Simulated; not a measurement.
Geometry relaxation of Pt

The run: geometry relaxation of Pt (I4/mmm, 1 atom in the cell). Method and program: DFT PBEsol, scalar-relativistic, plane waves, PAW, no spin polarisation.

The structure derives from an entry of the Crystallography Open Database. It belongs to a series of runs on one base structure; here: film's bulk on the substrate's plane, third vector and atoms relaxed. Figures and captions count atoms from 1; the log counts them from 0 in places.

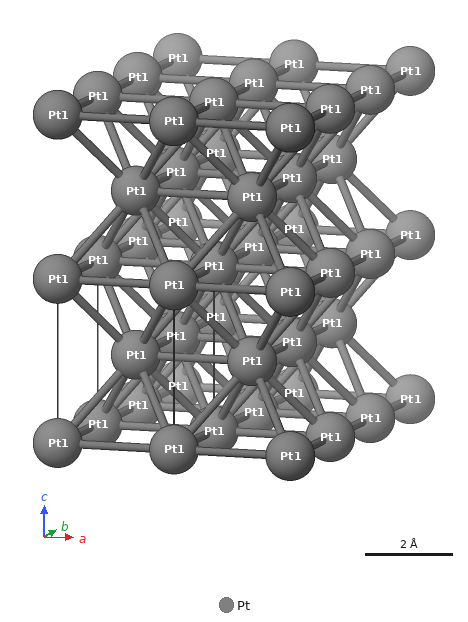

The input geometry (ball-and-stick view of the cell 2 times as large as that of the calculation, set on its symmetry axes, repeated 2 × 3 × 2, seen slightly off an axis; atoms are numbered from 1 in the order of the input). An atom can appear more than once, as a periodic image. Near neighbours in the periodic cell (some may lie outside the picture): Pt has 12 Pt at 2.77 to 2.83 Å.

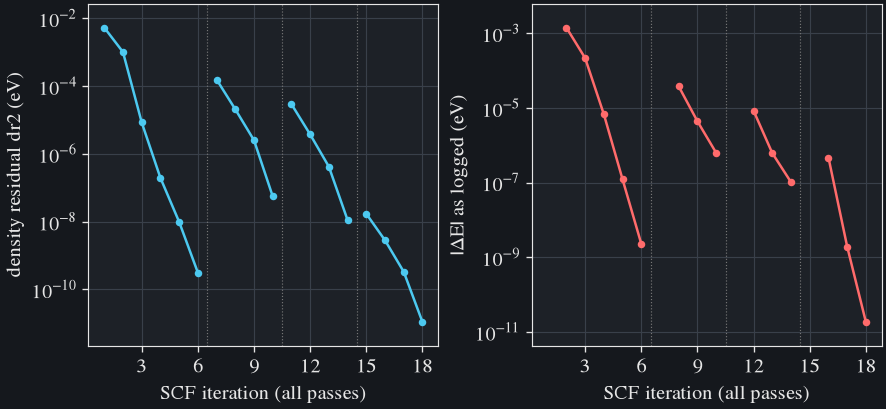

Convergence of the self-consistent field: density residual dr2 and size of the energy change against the SCF iteration. The dotted lines part the SCF passes of the relaxation: geometry steps, rejected trials and re-solves on a re-selected basis. The passes take 6, 4, 4 and 4 iterations.

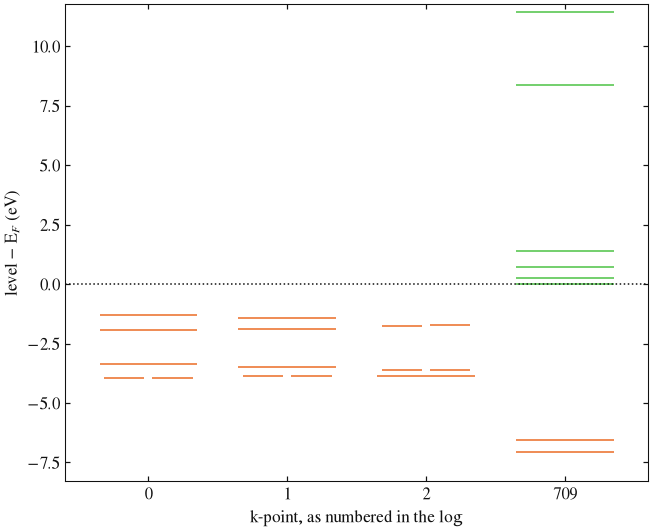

Kohn–Sham levels near the Fermi level (dotted) at the few k-points that the log prints; levels within 0.02 eV of each other stand side by side. The system is metallic on the full mesh.

These pictures come from the run below.

## Input
```yaml
crystal:
  lattice:
    - [2.8270069245, 0.0, 0.0]
    - [0.0, 2.8270069245, 0.0]
    - [1.4135034623, 1.4135034623, 1.9121251333]
  atoms:
    - { symbol: Pt, position: [0.0, 0.0, 0.0] }
basis:
  ecutwfc: 420
kpoints:
  mp_grid: { grid: [12, 12, 18] }
hamiltonian:
  xc: pbesol
scf:
  occupations: { method: gaussian, width: 0.1 }
output:
  forces: true
  stress: true
  eigenvalues: true
relax:
  adjacent_minimum: "off"
  f_tol: 0.01
  max_steps: 50
  cell: { fix: [a, b, gamma], stress_tol: 0.1 }
```

Launched with:
```bash
dft run input.yaml --threads 2 --pin off --max-ram 5120MiB --backend cpu --events-out ev --progress --plain --runs-dir out
```

## Log
```
Warning: crystal.symmetry: narrowed to the stabiliser of the k-point mesh — unitary ops 16 → 4; excluded 12 operations that carry a point of the 12×12×18 mesh (shift [0, 0, 0]) off the mesh (the run samples exactly the mesh kpoints.mp_grid names, as under crystal.symmetry.detect: false, and its converged state has the mesh's symmetry, not the crystal's; ε∞, the Born charges and the force constants of a linear response (`dielectric:` by the response, `phonons.method: dfpt`) are averaged over those of the crystal's operations that the state keeps within a tolerance, where `mesh_tensors`, `unaveraged_element` or `gamma_mean_max_change_ev_ang2` stands beside them; a row that `dielectric.field_direction` solves alone is averaged likewise, with nothing beside; a Γ-centred mesh of equal divisions is mapped onto itself by every operation and keeps the whole group, as does a half-shifted one under kpoints.further_shifts: images)
Engine: dft, x86_64-unknown-linux-gnu
Pseudopotentials: kind: paw
Pseudopotential: Pt, paw, valence charge 18, recommended cutoff 420 eV (normal), Pt.paw
Functional definition: PBEsol
  exchange = pbesol_x
  correlation = pbesol_c
Crystal: 1 atoms, lattice volume = 15.282 Å³
Basis set: ecut = 420 eV, 315 PW (Γ), exchange–correlation on 40×40×40 points (8 copies of the dense FFT grid, shifted against one another)
Bands: 13, of which v1, the nominal top of the filled ones, is band 9 counted from 1 (8 counted from 0)
Symmetry: 4 space group operations
k-points: 710 of 2592
Non-local potential: Pt, projectors of the file, l = 0: 3, l = 1: 2, l = 2: 2, l = 3: 1
PAW form: soft (Blöchl's): semilocal exchange-correlation on the pseudo side does not see the compensation charge
PAW frozen core: Pt, regenerated for the run's functional, and the local potential with it (the file was generated under x = pbe(κ = 0.804, μ = 0.2195149727645171), c = pbe(β = 0.06672455060314922))
PAW one-centre angular grid: Pt, 590 points (default); XC on 64 Gauss nodes
Initial density: superposition of atomic densities (neutral atoms: chi_scale 0, normalization atom), corrected by the library's trained network
Initial wavefunctions: pseudopotential atomic-orbital guess
Functional: x = pbesol(κ = 0.804, μ = 0.12345679012345678), c = pbesol(β = 0.046)
SCF iter   1: F=—  HF=-12383.816908 eV  |F-HF|=—  |Δ(HF+E_count)|=         —  Δρ=6.71e-3  dr2=5.32e-3  ethr=1.77e-3  ⟨swp⟩=5.0  Hψ=51099  notcnv=0
preconditioner: auto → none  [metal: Δε(μ)=0.005 eV  Ē_g=14.007 eV  σ=0.100 eV  W_gap=0.03  n_scr=8 (ndim 8)  ℏωp=30.0 eV  f_vac=0.000  D(μ)=1.88/eV (n_scr^D=26)  sad-step TF]
SCF iter   2: F=—  HF=-12383.815486 eV  |F-HF|=—  |Δ(HF+E_count)|=   1.42e-3  Δρ=3.07e-3  dr2=1.01e-3  ethr=2.95e-5  ⟨swp⟩=1.4  Hψ=15621  notcnv=0
SCF iter   3: F=—  HF=-12383.815270 eV  |F-HF|=—  |Δ(HF+E_count)|=   2.17e-4  Δρ=3.83e-4  dr2=8.49e-6  ethr=5.61e-6  ⟨swp⟩=2.0  Hψ=12503  notcnv=0
SCF iter   4: F=—  HF=-12383.815277 eV  |F-HF|=—  |Δ(HF+E_count)|=   6.79e-6  Δρ=6.99e-5  dr2=1.95e-7  ethr=4.72e-8  ⟨swp⟩=2.8  Hψ=15318  notcnv=0
iter 5 did not close the SCF: its close was put off for the readings that it lacked (scf_convergence_deferred on its scf_iter line)
SCF iter   5: F=-12383.815277 eV  HF=-12383.815277 eV  |F-HF|=5.99e-9  |Δ(HF+E_count)|=   1.22e-7  Δρ=1.02e-5  dr2=9.83e-9  ethr=1.08e-9  ⟨swp⟩=2.0  Hψ=15165  notcnv=0
SCF iter   6: F=-12383.815277 eV  HF=-12383.815277 eV  |F-HF|=1.13e-10  |Δ(HF+E_count)|=   2.29e-9  Δρ=2.08e-6  dr2=3.13e-10  ethr=5.46e-11  ⟨swp⟩=1.6  Hψ=28236  notcnv=0
SCF 1 converged in 6 iterations: F = -12383.815277 eV  dr2 = 3.13e-10
  greatest PAW one-centre occupation: 1.000 electrons in one spin orbital (limit 2), on the Pt atom at site 0 (counted from 0), in its partial waves of l = 0
relax step   1: F+E_penalty+E_count = -12383.81527669 eV  Δ(F+E_penalty+E_count) = +0.000e0 eV  max|allowed force component| = 0.000e0 eV/Å  Δτ_max = 0.0000 Å  P = -4.265 GPa  Ω = 15.282 Å³  fix = [a, b, gamma]  reactions: a -5.472, b -5.472 GPa; gamma +0.007 GPa/rad  (6 SCF iters, dr2 threshold 1.00e-7 eV, accepted)
Crystal: 1 atoms, lattice volume = 15.132 Å³
Initial density: handed on by an earlier stage of this run
Initial wavefunctions: those handed on with the density
iter 1 solved again at ethr=1.02e-6 eV; its pass at ethr=3.10e-3 eV (dr2=1.84e-4 eV) is discarded
SCF iter   1: F=—  HF=-12383.815594 eV  |F-HF|=—  |Δ(HF+E_count)|=         —  Δρ=2.05e-3  dr2=1.56e-4  ethr=1.02e-6  ⟨swp⟩=2.0  Hψ=67230  notcnv=0
preconditioner: auto → none  [metal: Δε(μ)=0.012 eV  Ē_g=14.135 eV  σ=0.100 eV  W_gap=0.07  n_scr=8 (ndim 8)  ℏωp=30.2 eV  f_vac=0.000  D(μ)=1.81/eV (n_scr^D=26)]
SCF iter   2: F=—  HF=-12383.815556 eV  |F-HF|=—  |Δ(HF+E_count)|=   3.78e-5  Δρ=8.54e-4  dr2=2.06e-5  ethr=8.65e-7  ⟨swp⟩=1.5  Hψ=11139  notcnv=0
SCF iter   3: F=—  HF=-12383.815552 eV  |F-HF|=—  |Δ(HF+E_count)|=   4.38e-6  Δρ=1.87e-4  dr2=2.51e-6  ethr=1.14e-7  ⟨swp⟩=2.3  Hψ=15826  notcnv=0
SCF iter   4: F=-12383.815551 eV  HF=-12383.815551 eV  |F-HF|=1.24e-9  |Δ(HF+E_count)|=   6.26e-7  Δρ=3.83e-5  dr2=5.54e-8  ethr=5.56e-10  ⟨swp⟩=3.0  Hψ=37017  notcnv=0
SCF 2 converged in 4 iterations: F = -12383.815551 eV  dr2 = 5.54e-8
relax step   2: F+E_penalty+E_count = -12383.81555140 eV  Δ(F+E_penalty+E_count) = -2.747e-4 eV  max|allowed force component| = 0.000e0 eV/Å  Δτ_max = 0.0000 Å  P = -1.519 GPa  Ω = 15.132 Å³  energy of the carried Pulay correction = +5.821e-5 eV  fix = [a, b, gamma]  reactions: a -2.986, b -2.986 GPa; gamma +0.017 GPa/rad  (4 SCF iters, dr2 threshold 1.00e-7 eV, accepted)
Crystal: 1 atoms, lattice volume = 15.197 Å³
iter 1 solved again at ethr=3.44e-7 eV; its pass at ethr=3.10e-3 eV (dr2=6.19e-5 eV) is discarded
SCF iter   1: F=—  HF=-12383.815817 eV  |F-HF|=—  |Δ(HF+E_count)|=         —  Δρ=8.71e-4  dr2=2.92e-5  ethr=3.44e-7  ⟨swp⟩=2.3  Hψ=60667  notcnv=0
preconditioner: auto → none  [metal: Δε(μ)=0.004 eV  Ē_g=14.093 eV  σ=0.100 eV  W_gap=0.02  n_scr=8 (ndim 8)  ℏωp=30.1 eV  f_vac=0.000  D(μ)=1.84/eV (n_scr^D=26)]
SCF iter   2: F=—  HF=-12383.815808 eV  |F-HF|=—  |Δ(HF+E_count)|=   8.37e-6  Δρ=3.59e-4  dr2=3.73e-6  ethr=1.62e-7  ⟨swp⟩=2.0  Hψ=12665  notcnv=0
SCF iter   3: F=—  HF=-12383.815808 eV  |F-HF|=—  |Δ(HF+E_count)|=   6.13e-7  Δρ=7.82e-5  dr2=4.16e-7  ethr=2.07e-8  ⟨swp⟩=2.1  Hψ=15680  notcnv=0
SCF iter   4: F=-12383.815808 eV  HF=-12383.815808 eV  |F-HF|=1.17e-9  |Δ(HF+E_count)|=   1.02e-7  Δρ=1.67e-5  dr2=1.10e-8  ethr=5.56e-10  ⟨swp⟩=4.9  Hψ=39000  notcnv=0
SCF 3 converged in 4 iterations: F = -12383.815808 eV  dr2 = 1.10e-8
relax step   3: F+E_penalty+E_count = -12383.81580759 eV  Δ(F+E_penalty+E_count) = -2.562e-4 eV  max|allowed force component| = 0.000e0 eV/Å  Δτ_max = 0.0000 Å  P = -2.733 GPa  Ω = 15.197 Å³  energy of the carried Pulay correction = +3.290e-5 eV  fix = [a, b, gamma]  reactions: a -4.089, b -4.089 GPa; gamma +0.014 GPa/rad  (4 SCF iters, dr2 threshold 1.00e-7 eV, accepted)
Initial wavefunctions: pseudopotential atomic-orbital guess (no wavefunctions were taken with the density)
iter 1 solved again at ethr=2.11e-8 eV; its pass at ethr=3.10e-3 eV (dr2=3.80e-6 eV) is discarded
SCF iter   1: F=—  HF=-12383.815775 eV  |F-HF|=—  |Δ(HF+E_count)|=         —  Δρ=2.54e-5  dr2=1.69e-8  ethr=2.11e-8  ⟨swp⟩=2.8  Hψ=73893  notcnv=0
preconditioner: auto → none  [metal: Δε(μ)=0.005 eV  Ē_g=14.093 eV  σ=0.100 eV  W_gap=0.03  n_scr=8 (ndim 8)  ℏωp=30.1 eV  f_vac=0.000  D(μ)=1.83/eV (n_scr^D=26)]
SCF iter   2: F=—  HF=-12383.815774 eV  |F-HF|=—  |Δ(HF+E_count)|=   4.67e-7  Δρ=1.15e-5  dr2=2.79e-9  ethr=9.37e-11  ⟨swp⟩=2.2  Hψ=14580  notcnv=0
SCF iter   3: F=—  HF=-12383.815774 eV  |F-HF|=—  |Δ(HF+E_count)|=   1.91e-9  Δρ=2.46e-6  dr2=3.28e-10  ethr=1.55e-11  ⟨swp⟩=2.1  Hψ=15654  notcnv=0
SCF iter   4: F=-12383.815774 eV  HF=-12383.815774 eV  |F-HF|=1.82e-12  |Δ(HF+E_count)|=  1.82e-11  Δρ=4.15e-7  dr2=1.08e-11  ethr=1.00e-12  ⟨swp⟩=3.0  Hψ=33793  notcnv=0
SCF 4 converged in 4 iterations: F = -12383.815774 eV  dr2 = 1.08e-11
relax step   4: F+E_penalty+E_count = -12383.81577429 eV  Δ(F+E_penalty+E_count) = +3.329e-5 eV  max|allowed force component| = 0.000e0 eV/Å  Δτ_max = 0.0000 Å  P = -2.731 GPa  Ω = 15.197 Å³  fix = [a, b, gamma]  reactions: a -4.088, b -4.088 GPa; gamma +0.014 GPa/rad  stress off target by 1.97e-2 GPa on what of the cell is left free  SCF on the basis re-selected at this cell (its energy is not comparable with the rows above)  (4 SCF iters)
basis re-selected at this cell: Δ(F+E_penalty+E_count) = +3.329e-5 eV, ΔP = +0.002 GPa vs the last step (what re-selecting the basis moved, of the pressure what is left beyond the Pulay correction that the steps carried, after the strain that the cell walked since its last selection, with what the two solves' SCF thresholds leave and, on support functions, any second-order correction that the steps lacked; it is no measure of the basis error at this ecutwfc). This SCF's stress stands 1.97e-2 GPa from its target on what of the cell is left free (relax.cell.stress_tol is 1.00e-1 GPa) and its largest allowed force component is 0.00e0 eV/Å (relax.f_tol is 1.00e-2 eV/Å): within both
SCF converged after 4 iterations
Free energy (F): -12383.815774 eV
Harris-Foulkes:  -12383.815774 eV  (|F-HF|=1.82e-12)
Internal energy: -12383.806607 eV  (E = F + TS)
E sigma→0 (E₀):  -12383.811191 eV
Entropy (-TS):   -0.009167 eV (-9.167 meV/atom)
Fermi energy:    22.984640 eV
--- Per-component energies (eV) ---
  E_band       = -135.376010
  E_kinetic    = 637.694876
  E_local      = -1473.447773  (includes V_loc(G=0)·N_el)
  E_nonlocal   = 202.946636
  E_hartree    = 545.358899
  E_xc         = -260.314771
  E_vxc        = -302.378083  (∫ρ·V_xc dr)
  E_paw        = -9316.284177  (= ΣΔE_a)
  E_vpaw       = -290.909544  (= ΣTr[D̂ρ^β])
  E_aug_tail   = 0.000187  (compensation charges beyond the density's cutoff)
  E_ewald      = -2720.047466
  E_core_change = 0.286981  (= ΣΔE_core)
  E_smearing   = -0.009167  (= −TS)
  E_closure    = 0.000000  (closes the sum)
  Σ components = -12383.815774   (vs F -12383.815774, Δ=0.00e0)
--- Forces (eV/Å), atoms counted from 1 ---
  atom   1  Pt     0.00000000     0.00000000     0.00000000
  max |Σ_I F_I| component: 6.16e-33 eV/Å
--- Stress (GPa, compression-positive) ---
       -4.087674      -0.013808       0.002561
       -0.013808      -4.087674       0.002561
        0.002561       0.002561      -0.018885
  P = ⅓ Tr σ = -2.7314 GPa (-27.314 kbar)
--- Band table (eV; the first three rows and the last of 710) ---
  k-point 0: bands = ["-75.5348", "-29.4893", "-29.4885", "-29.4861", "12.7727", "19.0485", "19.0488", "19.6130", "21.0331", "21.6912", "37.6156", "42.0370", "42.0371"]
  k-point 1: bands = ["-75.5334", "-29.5006", "-29.4955", "-29.4944", "12.9499", "19.1330", "19.1333", "19.4850", "21.0849", "21.5734", "37.8833", "42.1107", "42.1108"]
  k-point 2: bands = ["-75.5292", "-29.5417", "-29.5132", "-29.5122", "13.4673", "19.1329", "19.3856", "19.3859", "21.2360", "21.2436", "38.6422", "41.3133", "42.2113"]
  k-point 709: bands = ["-75.4943", "-29.9228", "-29.6734", "-29.6232", "15.9238", "16.4288", "22.9907", "23.2369", "23.6854", "24.3947", "31.3420", "34.4404", "34.7950"]
--- Relaxed structure (3 steps of the walk, 3 accepted, 1 SCFs on fresh bases) ---
  F+E_penalty+E_count = -12383.81577429 eV   max|allowed force component| = 0.000e0 eV/Å   (the final SCF, on the basis selected at the relaxed cell)
  cell:  # Å, volume = 15.1969 Å³
    - [2.8270069155445037, -8.955496482588289e-9, 0.00022502111295987038]
    - [-8.955496482588289e-9, 2.8270069155445037, 0.00022502111295987304]
    - [1.4136556526622672, 1.4136556526622672, 1.9017416810146317]
  atoms:
    - { symbol: Pt, position: [0.0, 0.0, 0.0] }
```

## Trajectory as extended XYZ (Å, eV, eV/Å), 4 frames, from step=1 to step=4
```
1
Lattice="2.8270 0.0000 0.0000 0.0000 2.8270 0.0000 1.4135 1.4135 1.9121" Properties=species:S:1:pos:R:3:forces:R:3 step=1 energy=-12383.81528 pressure_GPa=-4.26
Pt    0.0000    0.0000    0.0000    0.0000   0.0000   0.0000
1
Lattice="2.8270 0.0000 0.0003 0.0000 2.8270 0.0003 1.4137 1.4137 1.8937" Properties=species:S:1:pos:R:3:forces:R:3 step=2 energy=-12383.81555 pressure_GPa=-1.52
Pt    0.0000    0.0000    0.0000    0.0000   0.0000   0.0000
1
Lattice="2.8270 0.0000 0.0002 0.0000 2.8270 0.0002 1.4137 1.4137 1.9017" Properties=species:S:1:pos:R:3:forces:R:3 step=3 energy=-12383.81581 pressure_GPa=-2.73
Pt    0.0000    0.0000    0.0000    0.0000   0.0000   0.0000
1
Lattice="2.8270 0.0000 0.0002 0.0000 2.8270 0.0002 1.4137 1.4137 1.9017" Properties=species:S:1:pos:R:3:forces:R:3 step=4 energy=-12383.81577 pressure_GPa=-2.73
Pt    0.0000    0.0000    0.0000    0.0000   0.0000   0.0000
```

## Key numbers

| quantity | value |
| --- | --- |
| outcome | converged |
| space group (tolerance 0.01 Å) | I4/mmm (139) |
| electrons treated | 18 |
| free energy | −12383.8158 eV |
| Fermi energy | 22.985 eV |
| gap on the k-point mesh | none (metallic) |
| pressure | −2.73 GPa |
| final volume | 15.20 Å³ |
| largest force (length of the vector) at the end | under 0.001 eV/Å |
| final cell | a = 2.827 Å, b = 2.827 Å, c = 2.759 Å, α = 59.18°, β = 59.18°, γ = 90.00° |
| hardware | 2 threads of Intel Xeon (Granite Rapids), 32 GiB of memory available, shared host |
| wall time | 8.6 s (CPU time 16 s) |
| peak memory | 0.48 GiB |

## Notes

Warnings of the run: the k-point mesh lowers the symmetry that the run can use. Spin–orbit coupling is left out, which matters for Pt.
